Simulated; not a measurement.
**Ga2PH (singlet): correlated methods under varied settings at a displaced geometry (v1)**

What do other methods and options give for Ga2PH (singlet) at this geometry, and how long do they take?

The runs use an electronic-structure code, Gaussian basis; the settings change from run to run.

16 further runs of the same task are left out: 7 that didn't finish, 9 set aside as unsound or not needed. Runs told in other sessions of the task aren't counted.

### 1 The system

The geometry is a PBE0/def2-TZVP stationary point (not a proven minimum) with its atoms shifted at random (size 0.040 Å). No spin-orbit coupling is included. The filled d shell of Ga may be among the frozen orbitals whatever the setting's name suggests.

4 atoms, charge 0, spin multiplicity 1.

Atoms are counted from 1 here; the program's logs count them from 0.

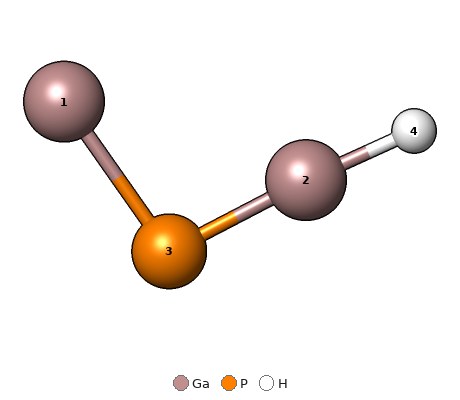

The geometry (gallium pink, phosphorus orange, hydrogen white); atoms are numbered from 1 in the order of the file.

Geometry (Å):

```
Ga   -0.00785    0.26497    1.72584
Ga   -0.00868    0.24565   -1.60570
P     0.03928   -1.19135   -0.18067
H    -0.06350    1.28899   -2.75898
```

### 2 MP2 on RHF/cc-pVDZ

Contents of in.yaml:

```yaml
crystal:
  periodic: [false, false, false]
  atoms:
    - {symbol: Ga, position_ang: [-0.007850, 0.264966, 1.725842]}
    - {symbol: Ga, position_ang: [-0.008683, 0.245645, -1.605696]}
    - {symbol: P, position_ang: [0.039281, -1.191349, -0.180670]}
    - {symbol: H, position_ang: [-0.063496, 1.288991, -2.758976]}
basis:
  gaussian: {orbitals: cc-pVDZ, fitting: {mean_field: def2-universal-jkfit}}
magnetization: {spin_polarized: false}
correlation: {method: mp2, electrons: outside_noble_gas}
scf: {lower_state_search: light}
```

Launch:

```
$ dft run in.yaml --threads 1 --pin off --events-out ev --progress --plain --max-ram 2393MiB
```

What it wrote:

```text
Functional definition: HF
  name "HF"
  cite "Fock, Z. Phys. 61, 126 (1930) doi:10.1007/BF01340294"
  parent pbe
  exchange = exact_x
  correlation = 0
678 factors; integrals over basis functions are off by at most 3.6e-1 eV
mean field evaluation 1: about -113952.8474 eV, gradient 1.9e1 eV
mean field evaluation 2: about -113953.8524 eV, gradient 1.2e1 eV
mean field evaluation 4: about -113954.4999 eV, gradient 4.8e-1 eV
mean field -113954.50346196 eV, -4187.7507610903 hartree, gradient 2.6e-6 eV, S^2 0.000000; 0 other end points of the search recorded, 0 dependent functions left out
33 core orbitals not correlated: weight in the atoms' cores, before any rotation towards them, 0.996 or more for the frozen orbitals, at most 0.005 for the correlated occupied ones
reference -113954.50346196 eV, -4187.7507610903 hartree; 6, 6 occupied and 38, 38 virtual orbitals, 678 factors
second order -5.95909246 eV of doubles, -0.00000000 eV of singles
Total energy: -113960.46255441 eV, -4187.9697536989 hartree
```

Wall time 1.5 s (1 thread of Arm Neoverse V1, shared host).

### 3 BCCD on RHF/cc-pVDZ

in.yaml: that of step 2 with these lines changed.

```diff
@@ -8,5 +8,6 @@
 basis:
-  gaussian: {orbitals: cc-pVDZ, fitting: {mean_field: def2-universal-jkfit}}
+  gaussian: {orbitals: cc-pVDZ}
 magnetization: {spin_polarized: false}
-correlation: {method: mp2, electrons: outside_noble_gas}
-scf: {lower_state_search: light}
+hamiltonian: {pseudopotentials: {relativity: scalar}}
+correlation: {method: bccd, electrons: valence}
+scf: {omitted_lower_state_checks: [cluster_reference]}
```

Same command.

What it wrote:

```text
Functional definition: HF
  name "HF"
  cite "Fock, Z. Phys. 61, 126 (1930) doi:10.1007/BF01340294"
  parent pbe
  exchange = exact_x
  correlation = 0
these checks for a lower state are left out or cut short: cluster_reference
883 factors; integrals over basis functions are off by at most 7.7e-4 eV
mean field evaluation 1: about -114791.0881 eV, gradient 1.9e1 eV
mean field evaluation 2: about -114791.0956 eV, gradient 1.9e1 eV
mean field evaluation 4: about -114792.7081 eV, gradient 1.8e0 eV
mean field evaluation 8: about -114792.7395 eV, gradient 1.9e-3 eV
mean field -114792.73947189 eV, -4218.5553662786 hartree, gradient 2.7e-6 eV, S^2 0.000000; 0 other end points of the search recorded, 0 dependent functions left out
23 core orbitals not correlated: weight in the atoms' cores, before any rotation towards them, 1.000 or more for the frozen orbitals, at most 0.000 for the correlated occupied ones
reference -114792.73947189 eV, -4218.5553662786 hartree; 16, 16 occupied and 38, 38 virtual orbitals, 883 factors
second order -7.04418757 eV of doubles, -0.00000000 eV of singles
cycle   1  -7.43671391 eV  change   -3.9e-1 eV  update   1.1e-1
cycle   2  -7.74132819 eV  change   -3.0e-1 eV  update   3.7e-2
cycle   3  -7.82411417 eV  change   -8.3e-2 eV  update   2.3e-2
cycle   4  -7.81632265 eV  change    7.8e-3 eV  update   6.8e-3
cycle   5  -7.81255147 eV  change    3.8e-3 eV  update   3.5e-3
cycle   6  -7.81182616 eV  change    7.3e-4 eV  update   1.5e-3
cycle   7  -7.81123286 eV  change    5.9e-4 eV  update   6.6e-4
cycle   8  -7.81129614 eV  change   -6.3e-5 eV  update   2.9e-4
cycle   9  -7.81136603 eV  change   -7.0e-5 eV  update   1.0e-4
cycle  10  -7.81135021 eV  change    1.6e-5 eV  update   4.4e-5
cycle  11  -7.81135969 eV  change   -9.5e-6 eV  update   1.8e-5
Total energy: -114800.55083159 eV, -4218.8424284527 hartree
Relativity: scalar
Checks for a lower state left out: cluster_reference
```

Wall time 5.5 s (1 thread of Arm Neoverse V1, shared host).

From the report: correlation -7.8114 eV; largest double amplitude 0.07.

### 4 BCCD on UHF/cc-pVDZ

in.yaml: that of step 3 with these lines changed.

```diff
@@ -9,5 +9,4 @@
   gaussian: {orbitals: cc-pVDZ}
-magnetization: {spin_polarized: false}
-hamiltonian: {pseudopotentials: {relativity: scalar}}
-correlation: {method: bccd, electrons: valence}
-scf: {omitted_lower_state_checks: [cluster_reference]}
+magnetization: {spin_polarized: true, initial_magnetization: 0}
+correlation: {method: bccd, electrons: outside_noble_gas}
+scf: {lower_state_search: off}
```

The command is unchanged.

What it wrote:

```text
Functional definition: HF
  name "HF"
  cite "Fock, Z. Phys. 61, 126 (1930) doi:10.1007/BF01340294"
  parent pbe
  exchange = exact_x
  correlation = 0
these checks for a lower state are left out or cut short: stability, starts, cluster_reference, orbital_swaps, neighbouring_geometries, increment
882 factors; integrals over basis functions are off by at most 7.7e-4 eV
mean field evaluation 1: about -113952.8426 eV, gradient 1.3e1 eV
mean field evaluation 2: about -113952.8518 eV, gradient 1.3e1 eV
mean field evaluation 4: about -113954.4771 eV, gradient 1.3e0 eV
mean field evaluation 8: about -113954.5085 eV, gradient 1.9e-3 eV
mean field -113954.50854180 eV, -4187.7509477711 hartree, gradient 2.8e-6 eV, S^2 0.000000; 0 other end points of the search recorded, 0 dependent functions left out
33 core orbitals not correlated: weight in the atoms' cores, before any rotation towards them, 0.996 or more for the frozen orbitals, at most 0.005 for the correlated occupied ones
reference -113954.50854180 eV, -4187.7509477711 hartree; 6, 6 occupied and 38, 38 virtual orbitals, 882 factors
second order -5.96176854 eV of doubles, -0.00000000 eV of singles
cycle   1  -6.42771613 eV  change   -4.7e-1 eV  update   9.8e-2
cycle   2  -6.67431035 eV  change   -2.5e-1 eV  update   3.5e-2
cycle   3  -6.75123812 eV  change   -7.7e-2 eV  update   2.2e-2
cycle   4  -6.74780630 eV  change    3.4e-3 eV  update   6.4e-3
cycle   5  -6.74405932 eV  change    3.7e-3 eV  update   3.1e-3
cycle   6  -6.74328655 eV  change    7.7e-4 eV  update   1.4e-3
cycle   7  -6.74286501 eV  change    4.2e-4 eV  update   5.8e-4
cycle   8  -6.74292531 eV  change   -6.0e-5 eV  update   2.6e-4
cycle   9  -6.74297630 eV  change   -5.1e-5 eV  update   8.8e-5
cycle  10  -6.74296192 eV  change    1.4e-5 eV  update   3.7e-5
cycle  11  -6.74297024 eV  change   -8.3e-6 eV  update   1.4e-5
Total energy: -113961.25151204 eV, -4187.9987473567 hartree
Checks for a lower state left out: stability, starts, cluster_reference, orbital_swaps, neighbouring_geometries, increment
```

Wall time 3.5 s (1 thread of Arm Neoverse V1, shared host).

From the report: ⟨S²⟩ of the determinant 0.000 (pure singlet: 0.00); correlation -6.7430 eV; largest double amplitude 0.07.

### 5 CCSD(T) on UHF/cc-pVDZ

in.yaml: that of step 4 with these lines changed.

```diff
@@ -10,3 +10,3 @@
 magnetization: {spin_polarized: true, initial_magnetization: 0}
-correlation: {method: bccd, electrons: outside_noble_gas}
+correlation: {method: ccsd_t, electrons: outside_noble_gas}
 scf: {lower_state_search: off}
```

The command is unchanged.

What it wrote:

```text
Functional definition: HF
  name "HF"
  cite "Fock, Z. Phys. 61, 126 (1930) doi:10.1007/BF01340294"
  parent pbe
  exchange = exact_x
  correlation = 0
these checks for a lower state are left out or cut short: stability, starts, cluster_reference, orbital_swaps, neighbouring_geometries, increment
882 factors; integrals over basis functions are off by at most 7.7e-4 eV
mean field evaluation 1: about -113952.8426 eV, gradient 1.3e1 eV
mean field evaluation 2: about -113952.8518 eV, gradient 1.3e1 eV
mean field evaluation 4: about -113954.4771 eV, gradient 1.3e0 eV
mean field evaluation 8: about -113954.5085 eV, gradient 1.9e-3 eV
mean field -113954.50854180 eV, -4187.7509477711 hartree, gradient 2.8e-6 eV, S^2 0.000000; 0 other end points of the search recorded, 0 dependent functions left out
33 core orbitals not correlated: weight in the atoms' cores, before any rotation towards them, 0.996 or more for the frozen orbitals, at most 0.005 for the correlated occupied ones
reference -113954.50854180 eV, -4187.7509477711 hartree; 6, 6 occupied and 38, 38 virtual orbitals, 882 factors
second order -5.96176854 eV of doubles, -0.00000000 eV of singles
cycle   1  -6.41317191 eV  change   -4.5e-1 eV  update   9.8e-2
cycle   2  -6.68416311 eV  change   -2.7e-1 eV  update   3.5e-2
cycle   3  -6.76398287 eV  change   -8.0e-2 eV  update   2.0e-2
cycle   4  -6.76069665 eV  change    3.3e-3 eV  update   5.7e-3
cycle   5  -6.76028339 eV  change    4.1e-4 eV  update   2.7e-3
cycle   6  -6.75996485 eV  change    3.2e-4 eV  update   1.2e-3
cycle   7  -6.75986773 eV  change    9.7e-5 eV  update   5.5e-4
cycle   8  -6.76002904 eV  change   -1.6e-4 eV  update   2.3e-4
cycle   9  -6.76003026 eV  change   -1.2e-6 eV  update   7.3e-5
cycle  10  -6.76001248 eV  change    1.8e-5 eV  update   2.6e-5
cycle  11  -6.76002042 eV  change   -7.9e-6 eV  update   9.0e-6
perturbative correction -0.34135682 eV, -0.0125446316 hartree
Total energy: -113961.60991904 eV, -4188.0119185711 hartree
Checks for a lower state left out: stability, starts, cluster_reference, orbital_swaps, neighbouring_geometries, increment
```

Run time: 3.3 s. Hardware: 1 thread of Arm Neoverse V1, shared host.

From the report: ⟨S²⟩ of the determinant 0.000 (pure singlet: 0.00); correlation -7.1014 eV; T1 0.022; largest double amplitude 0.07.

### 6 BCCD on UHF/cc-pVDZ

in.yaml: that of step 5 with these lines changed.

```diff
@@ -8,5 +8,4 @@
 basis:
-  gaussian: {orbitals: cc-pVDZ}
+  gaussian: {orbitals: cc-pVDZ, fitting: {mean_field: def2-universal-jkfit}}
 magnetization: {spin_polarized: true, initial_magnetization: 0}
-correlation: {method: ccsd_t, electrons: outside_noble_gas}
-scf: {lower_state_search: off}
+correlation: {method: bccd, electrons: outside_noble_gas}
```

The command is unchanged.

What it wrote:

```text
Functional definition: HF
  name "HF"
  cite "Fock, Z. Phys. 61, 126 (1930) doi:10.1007/BF01340294"
  parent pbe
  exchange = exact_x
  correlation = 0
678 factors; integrals over basis functions are off by at most 3.6e-1 eV
mean field evaluation 1: about -113952.8474 eV, gradient 1.3e1 eV
mean field evaluation 2: about -113953.8525 eV, gradient 8.8e0 eV
mean field evaluation 4: about -113954.5005 eV, gradient 3.4e-1 eV
mean field evaluation 8: about -113952.8477 eV, gradient 1.3e1 eV
mean field evaluation 16: about -113954.4978 eV, gradient 1.4e-1 eV
mean field evaluation 32: about -113954.1749 eV, gradient 1.9e0 eV
mean field evaluation 64: about -113952.4991 eV, gradient 2.6e-2 eV
mean field evaluation 96: about -113952.1472 eV, gradient 4.2e0 eV
mean field evaluation 128: about -113950.8483 eV, gradient 9.8e-2 eV
mean field evaluation 160: about -113952.0727 eV, gradient 6.2e-1 eV
mean field evaluation 192: about -113951.1887 eV, gradient 6.8e-2 eV
mean field -113954.50346196 eV, -4187.7507610902 hartree, gradient 1.9e-6 eV, S^2 0.000000; 10 other end points of the search recorded, 0 dependent functions left out
determinant -113954.50346196 eV, -4187.7507610902 hartree, with singles and doubles -113961.26358868 eV, -4187.9991911653 hartree
determinant -113952.49913426 eV, -4187.6771034060 hartree, with singles and doubles -113958.88911520 eV, -4187.9119308742 hartree
determinant -113952.35736390 eV, -4187.6718934412 hartree, with singles and doubles -113958.51068570 eV, -4187.8980238467 hartree
determinant -113952.05081948 eV, -4187.6606281416 hartree, with singles and doubles -113958.41899677 eV, -4187.8946543407 hartree
determinant -113951.19051004 eV, -4187.6290123527 hartree, with singles and doubles -113957.66395757 eV, -4187.8669071617 hartree
33 core orbitals not correlated: weight in the atoms' cores, before any rotation towards them, 0.996 or more for the frozen orbitals, at most 0.005 for the correlated occupied ones
reference -113954.50346196 eV, -4187.7507610902 hartree; 6, 6 occupied and 38, 38 virtual orbitals, 678 factors
second order -5.95909246 eV of doubles, -0.00000000 eV of singles
cycle   1  -6.74111281 eV  change    1.9e-2 eV  update   1.4e-2
cycle   2  -6.74380907 eV  change   -2.7e-3 eV  update   4.3e-3
cycle   3  -6.74398749 eV  change   -1.8e-4 eV  update   1.5e-3
cycle   4  -6.74286258 eV  change    1.1e-3 eV  update   5.1e-4
cycle   5  -6.74282474 eV  change    3.8e-5 eV  update   2.8e-4
cycle   6  -6.74282239 eV  change    2.3e-6 eV  update   1.3e-4
cycle   7  -6.74281877 eV  change    3.6e-6 eV  update   4.2e-5
cycle   8  -6.74282035 eV  change   -1.6e-6 eV  update   1.7e-5
cycle   9  -6.74282199 eV  change   -1.6e-6 eV  update   6.6e-6
Total energy: -113961.24628394 eV, -4187.9985552278 hartree
```

It took 27 s on 1 thread of Arm Neoverse V1, shared host.

From the report: ⟨S²⟩ of the determinant 0.000 (pure singlet: 0.00); correlation -6.7428 eV; largest double amplitude 0.07.

### 7 CISD/def2-mTZVP

Contents of in.yaml:

```yaml
crystal:
  periodic: [false, false, false]
  atoms:
    - {symbol: Ga, position_ang: [-0.007850, 0.264966, 1.725842]}
    - {symbol: Ga, position_ang: [-0.008683, 0.245645, -1.605696]}
    - {symbol: P, position_ang: [0.039281, -1.191349, -0.180670]}
    - {symbol: H, position_ang: [-0.063496, 1.288991, -2.758976]}
basis:
  gaussian: {orbitals: def2-mTZVP}
correlation: {active_space: {ras: {orbitals: [6, 0, 58], electrons: 12, max_holes: 2, max_particles: 2}, fixed_orbitals: true}}
output: {forces: true}
```

Launched as before.

What it wrote:

```text
Functional definition: HF
  name "HF"
  cite "Fock, Z. Phys. 61, 126 (1930) doi:10.1007/BF01340294"
  parent pbe
  exchange = exact_x
  correlation = 0
868 factors; integrals over basis functions are off by at most 8.2e-4 eV
mean field evaluation 1: about -113954.2876 eV, gradient 2.1e1 eV
mean field evaluation 2: about -113954.2898 eV, gradient 2.1e1 eV
mean field evaluation 4: about -113956.1123 eV, gradient 2.5e0 eV
mean field evaluation 8: about -113956.1488 eV, gradient 2.4e-3 eV
mean field -113956.14877116 eV, -4187.8112250884 hartree, gradient 3.6e-6 eV, S^2 0.000000; 0 other end points of the search recorded, 0 dependent functions left out
reference -113956.14877116 eV, -4187.8112250884 hartree; 39, 39 occupied and 58, 58 virtual orbitals, 868 factors
state -113962.03118782 eV, -4188.0273999133 hartree
the calculation of the forces begins
Total energy: -113962.03118782 eV, -4188.0273999133 hartree
Atom 0 at    -0.007850     0.264966     1.725842 Å, force     0.000444     0.002655    -0.026986 eV/Å
Atom 1 at    -0.008683     0.245645    -1.605696 Å, force    -0.068150     1.491448    -1.396863 eV/Å
Atom 2 at     0.039281    -1.191349    -0.180670 Å, force     0.062127    -1.608772     1.572763 eV/Å
Atom 3 at    -0.063496     1.288991    -2.758976 Å, force     0.005580     0.114669    -0.148914 eV/Å
Dipole moment:    -0.012232     0.417316    -0.213360 e Å
```

It took 16 s on 1 thread of Arm Neoverse V1, shared host; peak memory 0.79 GiB.

From the report: 171,391 determinants.

### 8 CCSD(T)/cc-pVDZ

in.yaml: that of step 7 with these lines changed.

```diff
@@ -8,4 +8,6 @@
 basis:
-  gaussian: {orbitals: def2-mTZVP}
-correlation: {active_space: {ras: {orbitals: [6, 0, 58], electrons: 12, max_holes: 2, max_particles: 2}, fixed_orbitals: true}}
+  gaussian: {orbitals: cc-pVDZ}
+magnetization: {spin_polarized: false}
+hamiltonian: {xc: {name: r2SCAN}}
+correlation: {method: ccsd_t, electrons: valence}
 output: {forces: true}
```

Launched as before.

What it wrote:

```text
Functional definition: r2SCAN
  name "r2SCAN"
  cite "Furness, Kaplan, Ning, Perdew & Sun, J. Phys. Chem. Lett. 11, 8208 (2020) doi:10.1021/acs.jpclett.0c02405"
  cite "Furness, Kaplan, Ning, Perdew & Sun, J. Phys. Chem. Lett. 11, 9248 (2020) doi:10.1021/acs.jpclett.0c03077"
  parent r2scan
  parameter k0 = 0.174
  parameter k1 = 0.065
  parameter a1 = 4.9479
  exchange = r2scan_x(k0 = k0, k1 = k1, a1 = a1)
  correlation = r2scan_c
882 factors; integrals over basis functions are off by at most 7.7e-4 eV
mean field evaluation 1: about -114054.8617 eV, gradient 2.9e1 eV
mean field evaluation 2: about -114054.8573 eV, gradient 2.9e1 eV
mean field evaluation 4: about -114057.1106 eV, gradient 1.1e1 eV
mean field evaluation 8: about -114057.7732 eV, gradient 4.5e-1 eV
mean field evaluation 16: about -114057.7693 eV, gradient 2.6e-5 eV
mean field -114057.76929134 eV, -4191.5457103241 hartree, gradient 2.7e-6 eV, S^2 0.000000; 0 other end points of the search recorded, 0 dependent functions left out
23 core orbitals not correlated: weight in the atoms' cores, before any rotation towards them, 1.000 or more for the frozen orbitals, at most 0.000 for the correlated occupied ones
reference -113953.51556583 eV, -4187.7144565772 hartree; 16, 16 occupied and 38, 38 virtual orbitals, 882 factors
second order -7.78704576 eV of doubles, -0.79194306 eV of singles
cycle   1  -8.24754125 eV  change    3.0e-1 eV  update   1.2e-1
cycle   2  -8.62429153 eV  change   -3.8e-1 eV  update   4.4e-2
cycle   3  -8.73134629 eV  change   -1.1e-1 eV  update   1.7e-2
cycle   4  -8.72694978 eV  change    4.4e-3 eV  update   4.8e-3
cycle   5  -8.72931032 eV  change   -2.4e-3 eV  update   2.3e-3
cycle   6  -8.72901751 eV  change    2.9e-4 eV  update   7.8e-4
cycle   7  -8.72881804 eV  change    2.0e-4 eV  update   3.7e-4
cycle   8  -8.72902530 eV  change   -2.1e-4 eV  update   1.3e-4
cycle   9  -8.72904554 eV  change   -2.0e-5 eV  update   4.7e-5
cycle  10  -8.72903081 eV  change    1.5e-5 eV  update   2.1e-5
cycle  11  -8.72903846 eV  change   -7.6e-6 eV  update   9.9e-6
cycle  12  -8.72903300 eV  change    5.5e-6 eV  update   4.2e-6
perturbative correction -0.50258846 eV, -0.0184697853 hartree
the calculation of the forces begins
Total energy: -113962.74718729 eV, -4188.0537124085 hartree
Atom 0 at    -0.007850     0.264966     1.725842 Å, force    -0.002811     0.103416     0.047593 eV/Å
Atom 1 at    -0.008683     0.245645    -1.605696 Å, force    -0.086605     1.928576    -1.786016 eV/Å
Atom 2 at     0.039281    -1.191349    -0.180670 Å, force     0.075465    -1.998576     1.725426 eV/Å
Atom 3 at    -0.063496     1.288991    -2.758976 Å, force     0.013951    -0.033417     0.012997 eV/Å
Dipole moment:    -0.009179     0.325217    -0.142916 e Å
```

Wall time 30 s (1 thread of Arm Neoverse V1, shared host); peak memory 0.25 GiB.

From the report: correlation -9.2316 eV; T1 0.018; largest double amplitude 0.07. The orbitals are Kohn-Sham ones, so correlation energy and T1 don't compare with those on Hartree-Fock orbitals.

### 9 BCCD on RHF/cc-pVDZ

in.yaml: that of step 8 with these lines changed.

```diff
@@ -10,4 +10,3 @@
 magnetization: {spin_polarized: false}
-hamiltonian: {xc: {name: r2SCAN}}
-correlation: {method: ccsd_t, electrons: valence}
-output: {forces: true}
+correlation: {method: bccd, electrons: valence, diis_vectors: 1}
+scf: {lower_state_search: off}
```

Same command.

What it wrote:

```text
Functional definition: HF
  name "HF"
  cite "Fock, Z. Phys. 61, 126 (1930) doi:10.1007/BF01340294"
  parent pbe
  exchange = exact_x
  correlation = 0
these checks for a lower state are left out or cut short: stability, starts, cluster_reference, orbital_swaps, neighbouring_geometries, increment
882 factors; integrals over basis functions are off by at most 7.7e-4 eV
mean field evaluation 1: about -113952.8426 eV, gradient 1.9e1 eV
mean field evaluation 2: about -113952.8518 eV, gradient 1.9e1 eV
mean field evaluation 4: about -113954.4772 eV, gradient 1.8e0 eV
mean field evaluation 8: about -113954.5085 eV, gradient 1.9e-3 eV
mean field -113954.50854180 eV, -4187.7509477711 hartree, gradient 2.5e-6 eV, S^2 0.000000; 0 other end points of the search recorded, 0 dependent functions left out
23 core orbitals not correlated: weight in the atoms' cores, before any rotation towards them, 1.000 or more for the frozen orbitals, at most 0.000 for the correlated occupied ones
reference -113954.50854180 eV, -4187.7509477711 hartree; 16, 16 occupied and 38, 38 virtual orbitals, 882 factors
second order -7.03353501 eV of doubles, -0.00000000 eV of singles
cycle   1  -7.42789778 eV  change   -3.9e-1 eV  update   1.1e-1
cycle   2  -7.73305507 eV  change   -3.1e-1 eV  update   3.7e-2
cycle   3  -7.75084513 eV  change   -1.8e-2 eV  update   2.3e-2
cycle   4  -7.78655206 eV  change   -3.6e-2 eV  update   1.0e-2
cycle   5  -7.79485262 eV  change   -8.3e-3 eV  update   7.0e-3
cycle   6  -7.80033598 eV  change   -5.5e-3 eV  update   3.5e-3
cycle   7  -7.80110662 eV  change   -7.7e-4 eV  update   2.7e-3
cycle   8  -7.80245804 eV  change   -1.4e-3 eV  update   1.6e-3
cycle   9  -7.80266376 eV  change   -2.1e-4 eV  update   1.2e-3
cycle  10  -7.80288210 eV  change   -2.2e-4 eV  update   6.8e-4
cycle  11  -7.80281845 eV  change    6.4e-5 eV  update   5.3e-4
cycle  12  -7.80285468 eV  change   -3.6e-5 eV  update   3.7e-4
cycle  13  -7.80278974 eV  change    6.5e-5 eV  update   2.7e-4
cycle  14  -7.80282055 eV  change   -3.1e-5 eV  update   1.5e-4
cycle  15  -7.80279936 eV  change    2.1e-5 eV  update   1.1e-4
cycle  16  -7.80279780 eV  change    1.6e-6 eV  update   7.8e-5
cycle  17  -7.80277771 eV  change    2.0e-5 eV  update   5.7e-5
cycle  18  -7.80278503 eV  change   -7.3e-6 eV  update   2.9e-5
Total energy: -113962.31132683 eV, -4188.0376948320 hartree
Checks for a lower state left out: stability, starts, cluster_reference, orbital_swaps, neighbouring_geometries, increment
```

Wall time 5.5 s (1 thread of Arm Neoverse V1, shared host).

From the report: correlation -7.8028 eV; largest double amplitude 0.07.

[end of part 1 of 2]
